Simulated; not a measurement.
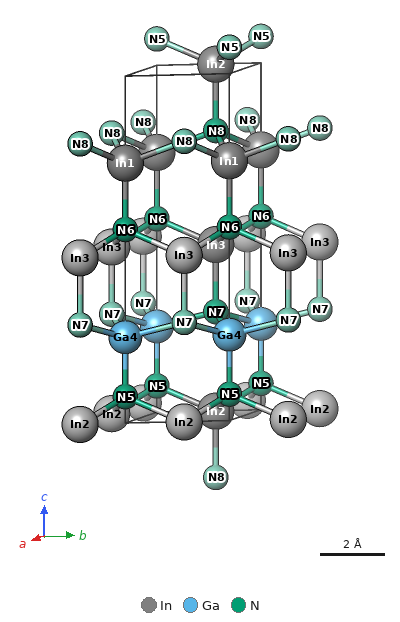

The structure (ball-and-stick view of the cell of the calculation, seen slightly off an axis; neighbours outside the cell are drawn fainter; atoms are numbered from 1 in the order of the input).

## Single-point calculation of In3GaN4

- system: In3GaN4 (8 atoms in the cell)
- method: DFT, r2SCAN, plane waves, PAW, no spin polarisation

The structure derives from a Materials Project entry. Figures and captions count atoms from 1; the log counts them from 0 in places.

## Input
```yaml
crystal:
  lattice:
    - [3.3801543643, 0.0, 0.0]
    - [-1.6900771822, 2.9272995481, 0.0]
    - [0.0, 0.0, 11.0477803208]
  atoms:
    - { symbol: In, position: [0.0, 0.0, 0.7489547895] }
    - { symbol: In, position: [0.3333333333, 0.6666666667, 0.0087068679] }
    - { symbol: In, position: [0.3333333333, 0.6666666667, 0.488920597] }
    - { symbol: Ga, position: [0.0, 0.0, 0.2473767039] }
    - { symbol: "N", position: [0.0, 0.0, 0.0760175845] }
    - { symbol: "N", position: [0.0, 0.0, 0.5578257754] }
    - { symbol: "N", position: [0.3333333333, 0.6666666667, 0.2954412052] }
    - { symbol: "N", position: [0.3333333333, 0.6666666667, 0.8175544766] }
basis:
  ecutwfc: 500
  precision: f64
kpoints:
  mp_grid: { grid: [12, 12, 4] }
hamiltonian:
  xc: r2scan
scf:
  occupations: { method: tetrahedron }
  eigensolver: { kind: davidson }
  mixing: { algorithm: msr1, beta: 0.1 }
output:
  forces: true
  eigenvalues: true
  stress: true
```

Launch command:
```bash
dft run input.yaml --threads 2 --pin off --max-ram 5120MiB --backend cpu --events-out ev --progress --plain --runs-dir out
```

## What the program printed
```
Warning: output.forces, output.stress, relax.cell or npt_langevin: where a Kohn–Sham band that disperses or a degenerate level is filled in part under the method tetrahedron, the forces or the stress that this run publishes need not agree with its energy (scf.occupations.method in the input reference, under Limitations); prefer a smearing scheme for the forces or the stress
Engine: dft, aarch64-unknown-linux-gnu
Pseudopotentials: kind: paw
Pseudopotential: In, paw, valence charge 13, recommended cutoff 500 eV (meta_gga), In.paw
Pseudopotential: Ga, paw, valence charge 13, recommended cutoff 500 eV (meta_gga), Ga.paw
Pseudopotential: N, paw, valence charge 5, recommended cutoff 500 eV (meta_gga), N.paw
Functional definition: r2SCAN
  parameter k0 = 0.174
  parameter k1 = 0.065
  parameter a1 = 4.9479
  exchange = r2scan_x(k0 = k0, k1 = k1, a1 = a1)
  correlation = r2scan_c
davidson cushion auto → on  (no smearing: the cushion is to keep the highest requested band from converging to the state above it; pin scf.eigensolver.cushion to override)
Crystal: 8 atoms, lattice volume = 109.315 Å³
Basis set: ecut = 500 eV, 2777 PW (Γ), exchange–correlation on 100×100×324 points (64 copies of the dense FFT grid, shifted against one another)
Bands: 44, of which v1, the nominal top of the filled ones, is band 36 counted from 1 (35 counted from 0)
Symmetry: 6 space group operations
Space group: P3m1 (ITA 156), of the structure as read, at distance tolerance 4.8e-5 Å
k-points: 69 of 576 (time reversal used)
Non-local potential: In, projectors of the file, l = 0: 2, l = 1: 2, l = 2: 2, l = 3: 2
Non-local potential: Ga, projectors of the file, l = 0: 2, l = 1: 2, l = 2: 3, l = 3: 1
Non-local potential: N, projectors of the file, l = 0: 2, l = 1: 2, l = 2: 1
PAW form: soft (Blöchl's): semilocal exchange-correlation on the pseudo side does not see the compensation charge
PAW frozen core: In, regenerated for the run's functional (the file was generated under x = pbe(κ = 0.804, μ = 0.2195149727645171), c = pbe(β = 0.06672455060314922))
PAW frozen core: Ga, regenerated for the run's functional (the file was generated under x = pbe(κ = 0.804, μ = 0.2195149727645171), c = pbe(β = 0.06672455060314922))
PAW frozen core: N, regenerated for the run's functional (the file was generated under x = pbe(κ = 0.804, μ = 0.2195149727645171), c = pbe(β = 0.06672455060314922))
PAW one-centre angular grid: In, 590 points (default); XC on 289 of its mesh's 2783 points in the sphere
PAW one-centre angular grid: Ga, 590 points (default); XC on 160 Gauss nodes
PAW one-centre angular grid: N, 302 points (default); XC on 160 Gauss nodes
Initial density: superposition of atomic densities (neutral atoms: chi_scale 0, normalization atom), corrected by the library's trained network
Initial wavefunctions: pseudopotential atomic-orbital guess
Functional: x = r2scan, c = r2scan; τ floored in thin density (d = 2e-4 eV/Å³)
SCF iter   1: F=—  HF=-22166.050913 eV  |F-HF|=—  |Δ(HF+E_count)|=         —  Δρ=1.00e-2  dr2=5.96e-2  dr2_τ=3.74e-1  ethr=1.77e-3  ⟨swp⟩=8.4  Hψ=15349  notcnv=0
preconditioner: auto → Resta (q_TF=auto, 2.545 Å⁻¹)  ε∞=4.3  [insulator: Δε(μ)=0.436 eV  Ē_g=16.475 eV  n_scr=38 (ndim 8)  ℏωp=30.1 eV  f_vac=0.007  ε∞_Penn≈4.3]
SCF iter   2: F=—  HF=-22166.182066 eV  |F-HF|=—  |Δ(HF+E_count)|=   1.31e-1  Δρ=9.61e-3  dr2=5.61e-2  dr2_τ=9.30e-4  ethr=8.27e-5  ⟨swp⟩=4.0  Hψ=8922  notcnv=0  defer=1
SCF iter   3: F=—  HF=-22166.172988 eV  |F-HF|=—  |Δ(HF+E_count)|=   9.08e-3  Δρ=3.19e-3  dr2=5.93e-3  dr2_τ=1.11e-3  ethr=7.80e-5  ⟨swp⟩=3.0  Hψ=7555  notcnv=0
iter 4 solved again at ethr=5.95e-7 eV; its pass at ethr=8.24e-6 eV (dr2=4.29e-4 eV) is discarded
SCF iter   4: F=—  HF=-22166.173122 eV  |F-HF|=—  |Δ(HF+E_count)|=   1.33e-4  Δρ=7.67e-4  dr2=4.43e-4  dr2_τ=7.65e-5  ethr=5.95e-7  ⟨swp⟩=4.0  Hψ=17015  notcnv=0
SCF iter   5: F=—  HF=-22166.173244 eV  |F-HF|=—  |Δ(HF+E_count)|=   1.22e-4  Δρ=4.40e-4  dr2=1.48e-4  dr2_τ=7.85e-6  ethr=5.95e-7  ⟨swp⟩=4.0  Hψ=8138  notcnv=0
SCF iter   6: F=—  HF=-22166.173302 eV  |F-HF|=—  |Δ(HF+E_count)|=   5.76e-5  Δρ=1.44e-4  dr2=1.70e-5  dr2_τ=1.29e-6  ethr=2.06e-7  ⟨swp⟩=3.0  Hψ=7677  notcnv=0
SCF iter   7: F=—  HF=-22166.173311 eV  |F-HF|=—  |Δ(HF+E_count)|=   9.30e-6  Δρ=6.73e-5  dr2=4.99e-6  dr2_τ=4.85e-7  ethr=2.36e-8  ⟨swp⟩=3.9  Hψ=8475  notcnv=0  defer=1
SCF iter   8: F=—  HF=-22166.173311 eV  |F-HF|=—  |Δ(HF+E_count)|=   7.14e-9  Δρ=3.17e-5  dr2=1.08e-6  dr2_τ=3.67e-8  ethr=6.93e-9  ⟨swp⟩=3.0  Hψ=7240  notcnv=0
SCF iter   9: F=—  HF=-22166.173311 eV  |F-HF|=—  |Δ(HF+E_count)|=   1.12e-7  Δρ=1.45e-5  dr2=2.43e-7  dr2_τ=6.83e-9  ethr=1.50e-9  ⟨swp⟩=3.0  Hψ=7199  notcnv=0
SCF iter  10: F=-22166.173311 eV  HF=-22166.173311 eV  |F-HF|=1.08e-8  |Δ(HF+E_count)|=   2.42e-8  Δρ=3.91e-6  dr2=1.15e-8  dr2_τ=1.69e-9  ethr=3.37e-10  ⟨swp⟩=4.0  Hψ=9431  notcnv=0
SCF 1 converged in 10 iterations: F = -22166.173311 eV  dr2 = 1.15e-8
  Residual-converged pass: ⟨swp⟩=3.0  Hψ=8452  notcnv=0  max |occ|·‖R‖ = 5.3e-6 eV (tolerance 6.7e-6 eV)  dr2=1.16e-8  dr2_τ=1.83e-9  dr2_onsite=5.08e-9  max |Δocc| = 0.0e0
  greatest PAW one-centre occupation: 0.995 electrons in one spin orbital (limit 2), on the Ga atom at site 3 (counted from 0), in its partial waves of l = 2
```

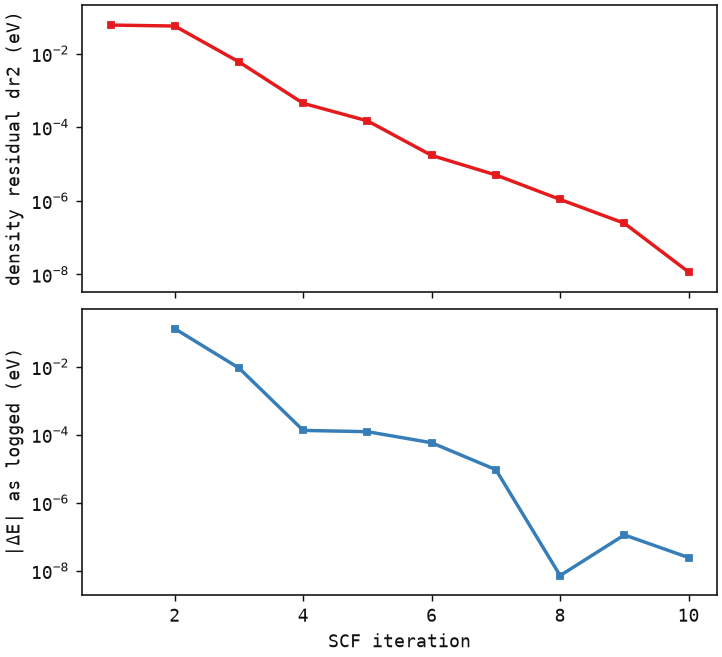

Convergence of the self-consistent field: density residual dr2 and size of the energy change against the SCF iteration. The residual falls at every step.

```
SCF converged after 10 iterations
Stability not checked: this state was not tested for a lower state beside it, because cold or Methfessel-Paxton smearing, or corrected tetrahedra, fill the levels in a way that the test cannot read (fill_not_monotonic; see scf.lower_state_search)
Free energy (F): -22166.173311 eV
Harris-Foulkes:  -22166.173311 eV  (|F-HF|=1.08e-8)
Internal energy: -22166.173311 eV  (E = F + TS)
E sigma→0 (E₀):  -22166.173311 eV
Fermi energy:    10.343589 eV
--- Per-component energies (eV) ---
  E_band       = 2.832322
  E_kinetic    = 1379.089611
  E_local      = -5703.333762  (includes V_loc(G=0)·N_el)
  E_nonlocal   = 1724.271389
  E_hartree    = 2370.955766
  E_xc         = -902.950013
  E_vxc        = -716.139235  (∫ρ·V_xc dr)
  E_paw        = -15088.848506  (= ΣΔE_a)
  E_vpaw       = -1466.955587  (= ΣTr[D̂ρ^β])
  E_aug_tail   = 0.000054  (compensation charges beyond the density's cutoff)
  E_vtau       = 43.992074  (kinetic-family band-sum trace: ∫τ·v_τ [+ j·A + Jᵃ·Aᵃ] dr)
  E_ewald      = -5947.483160
  E_core_change = 2.125309  (= ΣΔE_core)
  E_smearing   = -0.000000  (= −TS)
  E_closure    = 0.000000  (closes the sum)
  Σ components = -22166.173311   (vs F -22166.173311, Δ=0.00e0)
--- Forces (eV/Å), atoms counted from 1 ---
  atom   1  In     0.00000000     0.00000000    -0.00586802
  atom   2  In    -0.00000000     0.00000000    -0.00338780
  atom   3  In    -0.00000000     0.00000000    -0.00231431
  atom   4  Ga     0.00000000     0.00000000     0.00356885
  atom   5  N      0.00000000     0.00000000    -0.00628200
  atom   6  N     -0.00000000     0.00000000     0.00453902
  atom   7  N     -0.00000000    -0.00000000     0.00442395
  atom   8  N      0.00000000    -0.00000000     0.00536603
  max |Σ_I F_I| component: 4.57e-5 eV/Å
--- Stress (GPa, compression-positive) ---
       10.553938       0.000000      -0.000000
        0.000000      10.553938       0.000000
       -0.000000      -0.000000      10.531596
  P = ⅓ Tr σ = 10.5465 GPa (105.465 kbar)
--- Band table (eV; the first three rows and the last of 69) ---
  k-point 0: bands = ["-6.0061", "-5.7365", "-5.6591", "-5.5994", "-3.9350", "-3.9350", "-3.8210", "-3.7743", "-3.7743", "-3.7145", "-3.7145", "-3.6059", "-3.6059", "-3.5034", "-3.5034", "-3.2738", "-3.2738", "-3.2349", "-3.1527", "-3.1527", "-3.0689", "-3.0560", "-3.0560", "-1.7148", "3.6615", "6.3713", "6.6450", "8.9119", "8.9119", "9.7143", "9.7143", "9.9061", "9.9061", "10.0870", "10.3436", "10.3436", "10.8096", "13.2628", "13.6137", "14.1957", "17.7886", "18.0063", "19.2487", "19.7586"]
  k-point 1: bands = ["-5.9994", "-5.7402", "-5.6557", "-5.6071", "-3.9350", "-3.9350", "-3.7973", "-3.7749", "-3.7749", "-3.7133", "-3.7133", "-3.6064", "-3.6064", "-3.5031", "-3.5031", "-3.4621", "-3.2744", "-3.2744", "-3.1523", "-3.1523", "-3.0560", "-3.0560", "-2.7356", "-1.8722", "3.9168", "5.4906", "7.5345", "8.9189", "8.9189", "9.4727", "9.6474", "9.6474", "9.9942", "9.9942", "10.3154", "10.3154", "11.3851", "12.8766", "13.7259", "14.2659", "17.6147", "18.3090", "19.3042", "19.7542"]
  k-point 2: bands = ["-5.9924", "-5.7444", "-5.6504", "-5.6166", "-3.9351", "-3.9351", "-3.7756", "-3.7756", "-3.7545", "-3.7122", "-3.7122", "-3.6069", "-3.6069", "-3.5961", "-3.5029", "-3.5029", "-3.2750", "-3.2750", "-3.1519", "-3.1519", "-3.0560", "-3.0560", "-2.3628", "-2.1805", "4.5643", "4.6081", "8.3602", "8.7111", "8.9263", "8.9263", "9.6013", "9.6013", "10.0734", "10.0734", "10.2749", "10.2749", "12.0552", "12.2945", "13.7669", "14.3283", "17.5374", "18.5154", "19.4283", "19.7499"]
  k-point 68: bands = ["-5.7752", "-5.7549", "-5.6634", "-5.3931", "-3.8726", "-3.7959", "-3.7877", "-3.7509", "-3.6175", "-3.5008", "-3.4384", "-3.4176", "-3.3158", "-3.3156", "-3.2845", "-3.2692", "-3.1811", "-3.1654", "-3.1641", "-3.1264", "-2.0185", "-1.1075", "-1.0200", "-0.9196", "4.2663", "4.9696", "5.1174", "5.1557", "5.3987", "5.8543", "7.3137", "7.4953", "7.9613", "8.0678", "8.0854", "8.4291", "15.7873", "16.1752", "16.4966", "16.8496", "16.9917", "17.4232", "17.6354", "18.0989"]
```

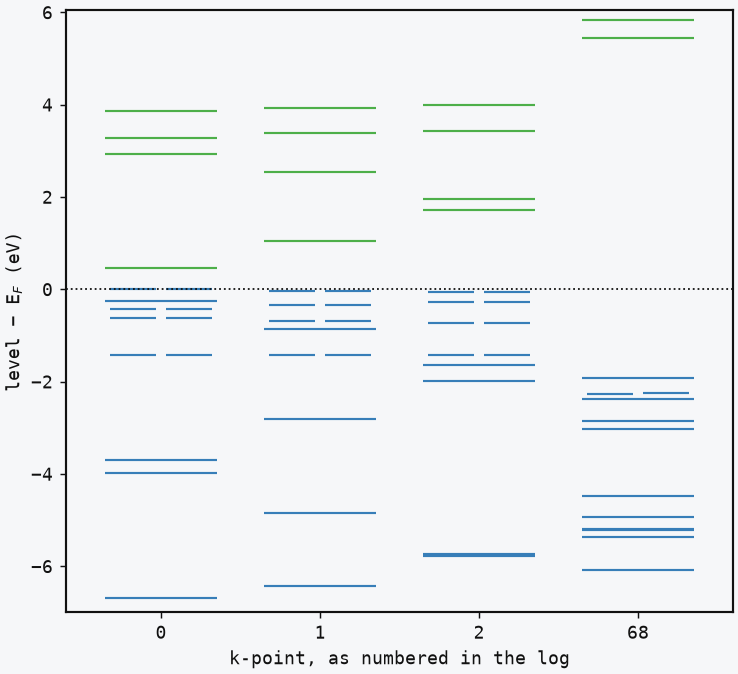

Kohn–Sham levels near the Fermi level (dotted) at the few k-points that the log prints; levels within 0.02 eV of each other stand side by side. Among these points the highest filled and lowest empty levels are 0.47 eV apart, which is the gap on the mesh.

## Summary

```csv
quantity,value
outcome,converged
space group (tolerance 0.01 Å),P3m1 (156)
electrons treated,72
free energy,−22166.1733 eV
Fermi energy,10.344 eV
gap on the k-point mesh,0.47 eV
pressure,10.55 GPa
largest force (length of the vector),0.006 eV/Å
hardware,"2 threads of Arm Neoverse V2, 24 GiB of memory available, shared host"
wall time,57 s (CPU time 1.9 min)
peak memory,0.74 GiB
```

## Notes

Settings chosen away from the usual ones: scf.occupations.width removed; scf.occupations.method set to tetrahedron (from gaussian); scf.eigensolver.kind set to davidson; basis.precision set to f64; scf.mixing.algorithm set to msr1; scf.mixing.beta set to 0.1. The cell is under a pressure of 10.5 GPa at this level, so it is not at its equilibrium volume.
